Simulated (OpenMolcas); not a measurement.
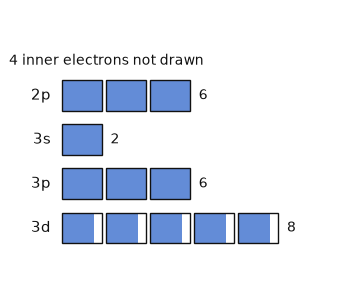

Figure 1. The outer shells of the leading configuration of the lowest level: a box for each of the 2l + 1 orbitals, shaded by the share of the shell that is filled, with the electron count at the right.

## Multiconfigurational calculation, with input and output: Cu³⁺

- system: Cu³⁺, among 4 point charges of −2.5 e at 2.01 Å, tetrahedron (Td), whose field is part of the energies.
- method: state-averaged SS-CASPT2, IPEA shift 0.25, imaginary shift 0.1 hartree, closed shells 3s 3p correlated, active space 8 electrons in the shell 3d, basis ANO-RCC-VDZP, DKH2 scalar Hamiltonian, spin-orbit coupling by RASSI with atomic mean-field integrals (OpenMolcas)

### Summary

- outcome: converged; degenerate states are split by up to 426 cm⁻¹
- energy of the lowest spin-free term: −1659.23789 hartree
- energy of the lowest spin-orbit level: −1659.24451 hartree
- CASPT2 correlation energy: −0.4180 hartree
- largest spread among components of a term: 426.5 cm⁻¹
- lowest reference weight: 0.943
- hardware: 1 thread of Arm Neoverse V1, 24 GiB of memory available, shared host
- wall time: 2.4 s

### Remarks

The components of ³T1, which symmetry makes degenerate, are split by 426 cm⁻¹ in CASPT2, and those of 2 more by over 50 cm⁻¹. This is an artefact; the levels of such states rest on averages and are uncertain by about as much. Limits: point charges lack covalency, field too small at true ligand charges.

### The input
```
&GATEWAY
Coord
1

Cu 0.0 0.0 0.0
Basis=ANO-RCC-VDZP
Group=NoSym
NoMove
AngMom=0.0 0.0 0.0
AMFI
XField
4 Angstrom 0
1.160474 1.160474 1.160474 -2.500000
1.160474 -1.160474 -1.160474 -2.500000
-1.160474 1.160474 -1.160474 -2.500000
-1.160474 -1.160474 1.160474 -2.500000
&SEWARD
&RASSCF
FileOrb=start.orb
Symmetry=1
Spin=3
nActEl=8 0 0
Inactive=9
Ras2=5
CIRoot=10 10 1
SDav=10
CIMx=300
Iter=120 100
PrWF=0.3
OrbListing=Nothing
MaxOrb=0
>>> COPY $Project.JobIph JOB001
&RASSCF
FileOrb=start.orb
Symmetry=1
Spin=1
nActEl=8 0 0
Inactive=9
Ras2=5
CIRoot=15 15 1
SDav=15
CIMx=300
Iter=120 100
PrWF=0.3
OrbListing=Nothing
MaxOrb=0
>>> COPY $Project.JobIph JOB002
&RASSI
NrOfJobIphs=2 10 15
1 2 3 4 5 6 7 8 9 10
1 2 3 4 5 6 7 8 9 10 11 12 13 14 15
IphNames
JOB001
JOB002
EJob
SpinOrbit
DIPRint=1.0
SOCoupling=1000.0
Subsets=2
Property=9
'ANGMOM' 1 'ANGMOM' 2 'ANGMOM' 3 'MLTPL  1' 1 'MLTPL  1' 2 'MLTPL  1' 3
'AMFI' 1 'AMFI' 2 'AMFI' 3
SOProperty=3
'ANGMOM' 1 'ANGMOM' 2 'ANGMOM' 3
>>> COPY JOB001 $Project.JobIph
&CASPT2
Multistate=10 1 2 3 4 5 6 7 8 9 10
NoMult
Frozen=5
IPEA=0.25
Imaginary=0.1
MaxIter=60
WThr=0.0 0.3 0.05
PrWF=0.5
NoMix
>>> COPY JOB002 $Project.JobIph
&CASPT2
Multistate=15 1 2 3 4 5 6 7 8 9 10 11 12 13 14 15
NoMult
Frozen=5
IPEA=0.25
Imaginary=0.1
MaxIter=60
WThr=0.0 0.3 0.05
PrWF=0.5
NoMix
```

The file start.orb holds starting orbitals from an earlier step. A driver script formed the levels outside the program, from RASSI's spin-orbit matrix and the CASPT2 energies (for multi-state variants, the effective Hamiltonian), averaged over the components of each term or state. The log and the time are those of the CASPT2 step.

Launched with:
```bash
OMP_NUM_THREADS=1 MOLCAS_MEM=1689 MOLCAS_PROJECT=a pymolcas a.inp > a.log  # once for each step of the input, in one work folder
```

### The program's output (extracts)
```
--- CASPT2 ---
Orbital specifications:
      -----------------------

      Symmetry species                           1
                                                 a
      Frozen orbitals                            5
      Inactive orbitals                          4
      Active orbitals                            5
      Secondary orbitals                        20
      Deleted orbitals                           0
      Number of basis functions                 34
Type of calculation                        SS-CASPT2
      Fock operator                              state-specific
      IPEA shift                                 0.25
      Real shift                                 0.00
      Imaginary shift                            0.10
      The input orbitals will be transformed to quasi-canonical
Reference energy:       -1658.8199147096
      E2 (Non-variational):      -0.4191666388
      Shift correction:          -0.0000811011
      E2 (Variational):          -0.4192477399
      Total energy:           -1659.2391624496
      Residual norm:              0.0000001335
      Reference weight:           0.94936
      Contributions to the CASPT2 correlation energy
      Active & Virtual Only:         -0.2036111888
      One Inactive Excited:          -0.1662811711
      Two Inactive Excited:          -0.0492742788
Reference energy:       -1658.8199147096
      E2 (Non-variational):      -0.4172971537
      Shift correction:          -0.0000793707
      E2 (Variational):          -0.4173765244
      Total energy:           -1659.2372912340
      Residual norm:              0.0000001375
      Reference weight:           0.94990
      Contributions to the CASPT2 correlation energy
      Active & Virtual Only:         -0.2024878781
      One Inactive Excited:          -0.1656082868
      Two Inactive Excited:          -0.0492009889
::    CASPT2 Root  1     Total energy:  -1659.23916245
::    CASPT2 Root  2     Total energy:  -1659.23729123
::    CASPT2 Root  3     Total energy:  -1659.23721931
::    CASPT2 Root  4     Total energy:  -1659.23233046
::    CASPT2 Root  5     Total energy:  -1659.23336801
::    CASPT2 Root  6     Total energy:  -1659.23379057
::    CASPT2 Root  7     Total energy:  -1659.22446936
::    CASPT2 Root  8     Total energy:  -1659.14706293
::    CASPT2 Root  9     Total energy:  -1659.14717835
::    CASPT2 Root 10     Total energy:  -1659.14711968
--- CASPT2 ---
Orbital specifications:
      -----------------------

      Symmetry species                           1
                                                 a
      Frozen orbitals                            5
      Inactive orbitals                          4
      Active orbitals                            5
      Secondary orbitals                        20
      Deleted orbitals                           0
      Number of basis functions                 34
Type of calculation                        SS-CASPT2
      Fock operator                              state-specific
      IPEA shift                                 0.25
      Real shift                                 0.00
      Imaginary shift                            0.10
      The input orbitals will be transformed to quasi-canonical
Reference energy:       -1658.7350048992
      E2 (Non-variational):      -0.4341274423
      Shift correction:          -0.0000855518
      E2 (Variational):          -0.4342129941
      Total energy:           -1659.1692178933
      Residual norm:              0.0000000623
      Reference weight:           0.94685
      Contributions to the CASPT2 correlation energy
      Active & Virtual Only:         -0.2088077181
      One Inactive Excited:          -0.1678640105
      Two Inactive Excited:          -0.0574557136
Reference energy:       -1658.7350048992
      E2 (Non-variational):      -0.4340167059
      Shift correction:          -0.0000854649
      E2 (Variational):          -0.4341021708
      Total energy:           -1659.1691070700
      Residual norm:              0.0000000629
      Reference weight:           0.94688
      Contributions to the CASPT2 correlation energy
      Active & Virtual Only:         -0.2087606277
      One Inactive Excited:          -0.1678135796
      Two Inactive Excited:          -0.0574424986
::    CASPT2 Root  1     Total energy:  -1659.16921789
::    CASPT2 Root  2     Total energy:  -1659.16910707
::    CASPT2 Root  3     Total energy:  -1659.16926909
::    CASPT2 Root  4     Total energy:  -1659.16631159
::    CASPT2 Root  5     Total energy:  -1659.16627850
::    CASPT2 Root  6     Total energy:  -1659.11788440
::    CASPT2 Root  7     Total energy:  -1659.11781777
::    CASPT2 Root  8     Total energy:  -1659.11814984
::    CASPT2 Root  9     Total energy:  -1659.11497454
::    CASPT2 Root 10     Total energy:  -1659.11502647
::    CASPT2 Root 11     Total energy:  -1659.11073984
::    CASPT2 Root 12     Total energy:  -1659.11074178
::    CASPT2 Root 13     Total energy:  -1659.11076464
::    CASPT2 Root 14     Total energy:  -1659.11432640
::    CASPT2 Root 15     Total energy:  -1658.95911561
```

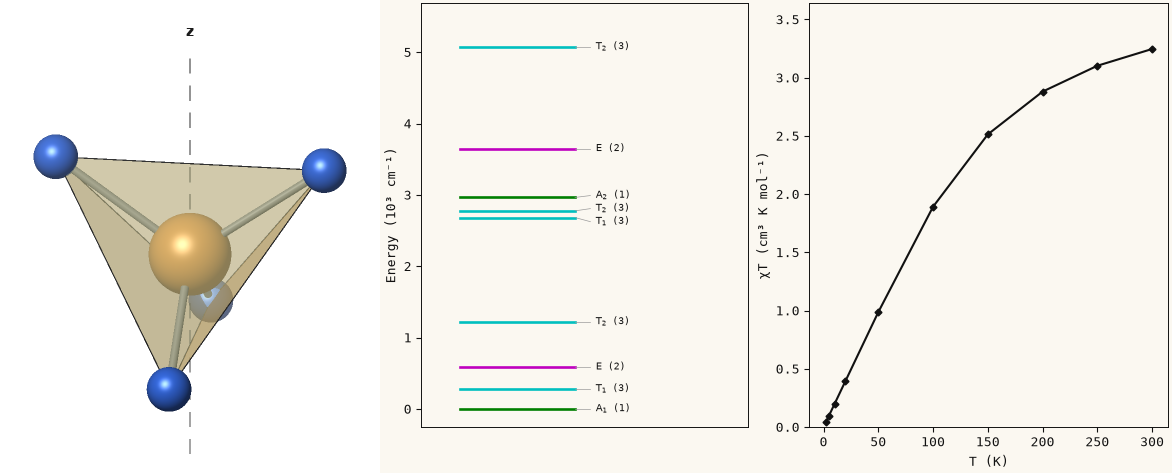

Figure 2. Cu³⁺ (3d⁸) among 4 point charges of −2.5 e at 2.01 Å, arranged as: tetrahedron (Td), with its levels and susceptibility. Labels give the representation in O, Td, D4 or D3 as the site allows (double group for half-integer spin) where it could be assigned and, in brackets, the degeneracy; spin-free states, where drawn, share the zero of the spin-orbit levels. Powder susceptibility by Van Vleck's formula. The ground level is A₁, non-degenerate, 100 % from states of spin multiplicity 3. The next level lies at 280 cm⁻¹ (T₁). χT is 0.0395 cm³ K mol⁻¹ at 2 K and 3.25 at 300 K, an effective moment of 5.10 μB.
